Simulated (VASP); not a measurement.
## Nb$_{2}$AsC: core levels calculation (part 1 of 2)

- system: Nb$_{2}$AsC (P6₃/mmc, 8 atoms in the cell)
- method: Kohn-Sham DFT of a periodic cell, PBEsol, VASP PAW PBE potentials, recommended, no spin polarisation (VASP 6.6.1)

The structure derives from a Materials Project entry.

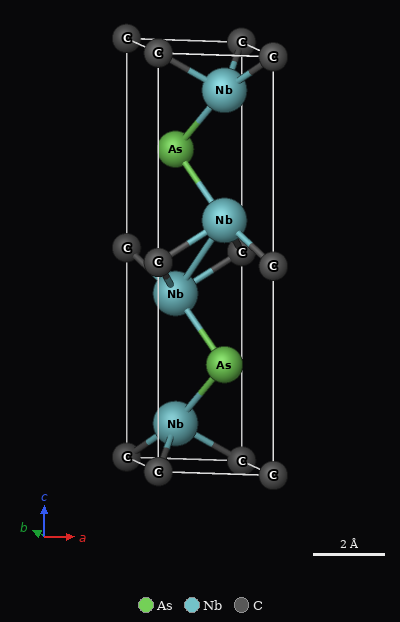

**Figure 1.** The input geometry (ball-and-stick view of the cell of the calculation, seen slightly off an axis). An atom can appear more than once, as a periodic image. Near neighbours in the periodic cell (some may lie outside the picture): As has 6 Nb at 2.68 Å; Nb has 3 As at 2.68 Å, 3 C at 2.24 Å and 3 Nb at 2.98 Å; C has 6 Nb at 2.24 Å.

## INCAR
```
ALGO = Normal ; CLL = 2
CLN = 3 ; CLNT = 1
CLZ = 1 ; EDIFF = 1E-6
ENCUT = 300 ; GGA = PS
ICORELEVEL = 2 ; ISIF = 2
ISMEAR = 1 ; KPAR = 4
LASPH = True ; LCHARG = False
LREAL = False ; LWAVE = False
NELECT = 71.0 ; NELM = 100
PREC = Accurate ; SIGMA = 0.1
```

## KPOINTS
```
k-points
0
Gamma
  10 10 3
```

## POSCAR
```
Nb2AsC
1.0
    3.3572416770      0.0000000000      0.0000000000
   -1.6786208380      2.9074565790      0.0000000000
    0.0000000000      0.0000000000     11.9319563700
As As Nb C
1 1 4 2
Direct
    0.6666666700      0.3333333300      0.2500000000
    0.3333333300      0.6666666700      0.7500000000
    0.3333333300      0.6666666700      0.4053338400
    0.6666666700      0.3333333300      0.9053338400
    0.6666666700      0.3333333300      0.5946661600
    0.3333333300      0.6666666700      0.0946661600
    0.0000000000      0.0000000000      0.5000000000
    0.0000000000      0.0000000000      0.0000000000
```

Run on 4 threads of Intel Xeon (Sapphire Rapids), 256 GiB of memory available, shared host.

Launch command:
```bash
cat potpaw_PBE.64/As/POTCAR potpaw_PBE.64/As/POTCAR potpaw_PBE.64/Nb_sv/POTCAR potpaw_PBE.64/C/POTCAR > POTCAR
mpirun -np 4 vasp_std > vasp.out
```

## OSZICAR
```
N       E                     dE             d eps       ncg     rms          rms(c)
DAV:   1     0.495692774135E+03    0.49569E+03   -0.29053E+04  2416   0.115E+03
DAV:   2    -0.748886247440E+02   -0.57058E+03   -0.56151E+03  3068   0.471E+02
DAV:   3    -0.122178887634E+03   -0.47290E+02   -0.46826E+02  3760   0.102E+02
DAV:   4    -0.125410537548E+03   -0.32316E+01   -0.32177E+01  4048   0.258E+01
DAV:   5    -0.125532657974E+03   -0.12212E+00   -0.12169E+00  3704   0.479E+00    0.240E+01
DAV:   6    -0.114648021919E+03    0.10885E+02   -0.65684E+01  3304   0.333E+01    0.644E+00
DAV:   7    -0.114589286561E+03    0.58735E-01   -0.44268E+00  3672   0.879E+00    0.352E+00
DAV:   8    -0.114567093328E+03    0.22193E-01   -0.71254E-01  3368   0.434E+00    0.182E+00
DAV:   9    -0.114569559856E+03   -0.24665E-02   -0.53775E-01  3536   0.438E+00    0.117E+00
DAV:  10    -0.114545418998E+03    0.24141E-01   -0.20135E-01  3552   0.234E+00    0.336E-01
DAV:  11    -0.114545135198E+03    0.28380E-03   -0.13868E-02  3342   0.707E-01    0.156E-01
DAV:  12    -0.114545146696E+03   -0.11498E-04   -0.26058E-03  3944   0.283E-01    0.597E-02
DAV:  13    -0.114545154855E+03   -0.81588E-05   -0.34471E-04  3558   0.121E-01    0.244E-02
DAV:  14    -0.114545168558E+03   -0.13703E-04   -0.22500E-05  3360   0.347E-02    0.600E-03
DAV:  15    -0.114545169280E+03   -0.72207E-06   -0.54949E-06  2688   0.106E-02
   1 F= -.11454517E+03 E0= -.11454535E+03  d E =0.541675E-03
```

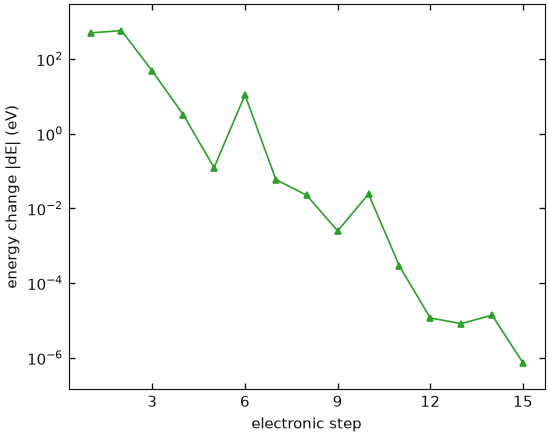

**Figure 2.** Convergence of the self-consistent field: energy change |dE| against the electronic step. It takes 15 electronic steps. The density is held fixed in the first few steps, and dE rises again when its update begins.

## Parts of OUTCAR
```
EDIFF = 1E-6
   ENCUT = 300
   GGA = PS
   ISIF = 2
   ISMEAR = 1
   LASPH = True
   LREAL = False
   NELECT = 71.0
   NELM = 100
   PREC = Accurate

 ion  position               nearest neighbor table
   1  0.667  0.333  0.250-   3 2.68   6 2.68   3 2.68   6 2.68   3 2.68   6 2.68
   2  0.333  0.667  0.750-   4 2.68   5 2.68   4 2.68   5 2.68   4 2.68   5 2.68
   3  0.333  0.667  0.405-   7 2.24   7 2.24   7 2.24   1 2.68   1 2.68   1 2.68   5 2.98   5 2.98
                             5 2.98
   4  0.667  0.333  0.905-   8 2.24   8 2.24   8 2.24   2 2.68   2 2.68   2 2.68   6 2.98   6 2.98
                             6 2.98
   5  0.667  0.333  0.595-   7 2.24   7 2.24   7 2.24   2 2.68   2 2.68   2 2.68   3 2.98   3 2.98
                             3 2.98
   6  0.333  0.667  0.095-   8 2.24   8 2.24   8 2.24   1 2.68   1 2.68   1 2.68   4 2.98   4 2.98
                             4 2.98
   7  0.000  0.000  0.500-   3 2.24   5 2.24   3 2.24   5 2.24   5 2.24   3 2.24
   8  0.000  0.000  0.000-   4 2.24   6 2.24   6 2.24   4 2.24   4 2.24   6 2.24

  LATTYP: Found a hexagonal cell.
 ALAT       =     3.3572416770
 C/A-ratio  =     3.5540951525

  Lattice vectors:

 A1 = (   3.3572416770,   0.0000000000,   0.0000000000)
 A2 = (  -1.6786208380,   2.9074565790,   0.0000000000)
 A3 = (   0.0000000000,   0.0000000000,  11.9319563700)

Analysis of symmetry for initial positions (statically):
=====================================================================
 Subroutine PRICEL returns:
 Original cell was already a primitive cell.

 Routine SETGRP: Setting up the symmetry group for a
 hexagonal supercell.

 Subroutine GETGRP returns: Found 12 space group operations
 (whereof  6 operations were pure point group operations)
 out of a pool of 24 trial point group operations.

The static configuration has the point symmetry C_3v.
 The point group associated with its full space group is D_3h.

Analysis of symmetry for dynamics (positions and initial velocities):
=====================================================================
 Subroutine PRICEL returns:
 Original cell was already a primitive cell.

 Routine SETGRP: Setting up the symmetry group for a
 hexagonal supercell.

 Subroutine GETGRP returns: Found 12 space group operations
 (whereof  6 operations were pure point group operations)
 out of a pool of 24 trial point group operations.

The dynamic configuration has the point symmetry C_3v.
 The point group associated with its full space group is D_3h.

 Subroutine INISYM returns: Found 12 space group operations
 (whereof  6 operations are pure point group operations),
 and found     1 'primitive' translations

----------------------------------------------------------------------------------------

                                     Primitive cell

  volume of cell :     116.4682

  direct lattice vectors                    reciprocal lattice vectors
     3.357241677  0.000000000  0.000000000     0.297863573  0.171971614  0.000000000
    -1.678620838  2.907456579  0.000000000     0.000000000  0.343943228  0.000000000
     0.000000000  0.000000000 11.931956370     0.000000000  0.000000000  0.083808553

  length of vectors
     3.357241677  3.357241677 11.931956370     0.343943228  0.343943228  0.083808553

  position of ions in fractional coordinates (direct lattice)
     0.666666670  0.333333330  0.250000000
     0.333333330  0.666666670  0.750000000
     0.333333330  0.666666670  0.405333840
     0.666666670  0.333333330  0.905333840
     0.666666670  0.333333330  0.594666160
     0.333333330  0.666666670  0.094666160
     0.000000000  0.000000000  0.500000000
     0.000000000  0.000000000  0.000000000

  ion indices of the primitive-cell ions
   primitive index   ion index
                 1           1
                 2           2
                 3           3
                 4           4
                 5           5
                 6           6
                 7           7
                 8           8

----------------------------------------------------------------------------------------

 KPOINTS: k-points

Automatic generation of k-mesh.
 Grid dimensions read from file:
 generate k-points for:   10   10    3

 Generating k-lattice:

  Cartesian coordinates                     Fractional coordinates (reciprocal lattice)
     0.029786357  0.017197161  0.000000000     0.100000000  0.000000000  0.000000000
     0.000000000  0.034394323  0.000000000     0.000000000  0.100000000  0.000000000
     0.000000000  0.000000000  0.027936184     0.000000000  0.000000000  0.333333333

  Length of vectors
     0.034394323  0.034394323  0.027936184

  Shift w.r.t. Gamma in fractional coordinates (k-lattice)
     0.000000000  0.000000000  0.000000000

 Subroutine IBZKPT returns following result:
 ===========================================

 Found     28 irreducible k-points:

 Following reciprocal coordinates:
            Coordinates               Weight
  0.000000  0.000000  0.000000      1.000000
  0.100000  0.000000  0.000000      6.000000
  0.200000  0.000000  0.000000      6.000000
  0.300000  0.000000  0.000000      6.000000
  0.400000  0.000000  0.000000      6.000000
  0.500000  0.000000  0.000000      3.000000
  0.100000  0.100000  0.000000      6.000000
  0.200000  0.100000  0.000000     12.000000
  0.300000  0.100000  0.000000     12.000000
  0.400000  0.100000  0.000000     12.000000
  0.200000  0.200000  0.000000      6.000000
  0.300000  0.200000  0.000000     12.000000
  0.400000  0.200000  0.000000      6.000000
  0.300000  0.300000  0.000000      6.000000
  0.000000  0.000000  0.333333      2.000000
  0.100000  0.000000  0.333333     12.000000
  0.200000  0.000000  0.333333     12.000000
  0.300000  0.000000  0.333333     12.000000
  0.400000  0.000000  0.333333     12.000000
  0.500000  0.000000  0.333333      6.000000
  0.100000  0.100000  0.333333     12.000000
  0.200000  0.100000  0.333333     24.000000
  0.300000  0.100000  0.333333     24.000000
  0.400000  0.100000  0.333333     24.000000
 [... further k-points ...]
   k-points           NKPTS =     28   k-points in BZ     NKDIM =     28   number of bands    NBANDS=     42
   number of dos      NEDOS =    301   number of ions     NIONS =      8
   total plane-waves  NPLWV =  28000
   dimension x,y,z NGX =    20 NGY =   20 NGZ =   70
   dimension x,y,z NGXF=    40 NGYF=   40 NGZF=  140
   ions per type =               1   1   4   2
   NGX,Y,Z   is equivalent  to a cutoff of   9.90,  9.90,  9.75 a.u.
   NGXF,Y,Z  is equivalent  to a cutoff of  19.81, 19.81, 19.51 a.u.
 SYSTEM =  unknown system
   PREC   = accura    normal or accurate (medium, high low for compatibility)
   ISTART =      0    job   : 0-new  1-cont  2-samecut
   ICHARG =      2    charge: 1-file 2-atom 10-const
   ISPIN  =      1    spin polarized calculation?
   LNONCOLLINEAR =      F non collinear calculations
   LSORBIT =      F    spin-orbit coupling
   LASPH  =      T    aspherical Exc in radial PAW
   ENCUT  =  300.0 eV  22.05 Ry    4.70 a.u.   4.74  4.74 16.85*2*pi/ulx,y,z
   NELM   =    100;   NELMIN=  2; NELMDL= -5     # of ELM steps
   EDIFF  = 0.1E-05   stopping-criterion for ELM
   LREAL  =      F    real-space projection
   EDIFFG = 0.1E-04   stopping-criterion for IOM
   NSW    =      0    number of steps for IOM
   IBRION =     -1    ionic relax: 0-MD 1-quasi-New 2-CG
   NFREE  =      0    steps in history (QN), initial steepest desc. (CG)
   ISIF   =      2    stress and relaxation
   ISYM   =      2    0-nonsym 1-usesym 2-fastsym
   POTIM  = 0.5000    time-step for ionic-motion
   TEBEG  =    0.0;   TEEND  =   0.0 temperature during run
   PSTRESS=    0.0 pullay stress
   NELECT =      71.0000    total number of electrons
   NUPDOWN=      -1.0000    fix difference up-down
   EMIN   =  10.00;   EMAX   =-10.00  energy-range for DOS
   EFERMI =   0.00;   METHOD = LEGACY
   ISMEAR =     1;   SIGMA  =   0.10  broadening in eV -4-tet -1-fermi 0-gaus
   EFERMI_NEDOS =   21; number of points for ismear=-14 and -15
   IALGO  =     38    algorithm
   IMIX   =      4    mixing-type and parameters
     AMIX     =   0.40;   BMIX     =  1.00
     AMIX_MAG =   1.60;   BMIX_MAG =  1.00
  volume/ion in A,a.u.               =      14.56        98.25
  Fermi-wavevector in a.u.,A,eV,Ry     =   1.388114  2.623155 26.216526  1.926860
  Thomas-Fermi vector in A             =   2.512271
   LORBIT       =      0    0 simple, 1 ext, 2 COOP (PROOUT), +10 PAW based schemes
   GGA     = PS    functional components
   LHFCALC =     F    Hartree Fock is set to
   AEXX    =    0.0000 exact exchange contribution
   IVDW    =     0    specifies the selected vdW correction
   LEPSILON=     F    determine dielectric tensor
   LRPA    =     F    only Hartree local field effects (RPA)
 non-spin polarized calculation
 Methfessel and Paxton  Order N= 1 SIGMA  =   0.10
  energy-cutoff  :      300.00
  volume of cell :      116.47
 maximum number of plane-waves:      1390
 NGX is ok and might be reduce to    20
   NGX =  9   NGY =  9   NGZ = 33

 number of electron      71.0000005 magnetization

 Free energy of the ion-electron system (eV)
  ---------------------------------------------------
  ext. energy  EPLUGINS =         0.00000000
  ---------------------------------------------------
  free energy    TOTEN  =      -114.54516928 eV

  energy without entropy =     -114.54571095  energy(sigma->0) =     -114.54534984

 the core state eigenenergies are
   1-  1s -11729.6151  2s  -1497.8781  2p  -1314.9439  3s   -192.0246  3p   -134.9843
       3d    -41.1832
   2-  1s -11701.2680  2s  -1469.8800  2p  -1286.6998  3s   -173.9665  3p   -117.3505
       3d    -24.3917
   3-  1s -18791.8705  2s  -2617.0457  2p  -2335.1542  3s   -425.4017  3p   -333.2863
       3d   -182.8145
   4-  1s -18791.7380  2s  -2616.9303  2p  -2335.0374  3s   -425.2803  3p   -333.1649
       3d   -182.6946
   5-  1s -18791.7380  2s  -2616.9303  2p  -2335.0374  3s   -425.2803  3p   -333.1649
       3d   -182.6946
   6-  1s -18791.8705  2s  -2617.0457  2p  -2335.1542  3s   -425.4017  3p   -333.2863
       3d   -182.8145
   7-  1s   -256.0240
   8-  1s   -256.0240

 E-fermi :  11.0351     XC(G=0): -12.3990     alpha+bet :-17.8122

 val. band max:       11.0327897847   @ k =   0.1000   0.0000   0.0000
 cond. band min:      11.0616374932   @ k =   0.0000   0.0000   0.0000
 fundamental gap:      0.0288477085
 Fermi energy:        11.0351475362
```

The VASP run behind this (8 atoms in its input) took 28 s (wall time) on 4 MPI ranks of Intel Xeon Platinum 8488C (Sapphire Rapids). The machine was shared, so the time is rough.
